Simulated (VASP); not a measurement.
# Phonons of HfN

HfN (space group Fm3̄m, No. 225), with a = 4.489 Å. Frequencies computed with PBEsol in VASP by finite displacements in a 3 × 3 × 3 supercell (a plane-wave cutoff of 480 eV and 4 × 4 × 4 k-points in the supercell). Acoustic and optical branches have colours of their own. The density of states beside it is slightly smoothed.

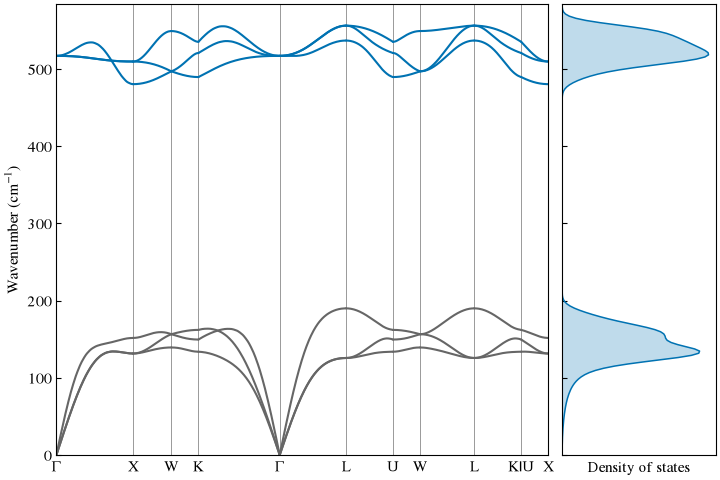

Between 190 and 480 cm⁻¹ there are no modes; this gap parts the acoustic from the optical branches. Half of the modes lie below 190 cm⁻¹. The slopes of the acoustic branches next to Γ give speeds of sound towards X of 4.1 km/s for the two transverse waves and 6.2 km/s for the longitudinal one. The zero-point energy comes to 62 meV per atom.

The run (VASP, finite displacements, PBEsol, HfN, 54 atoms, k-mesh 4×4×4, cutoff 480 eV) took 75 min on 4 MPI ranks of AMD EPYC 7R43 (Zen 3), shared host.
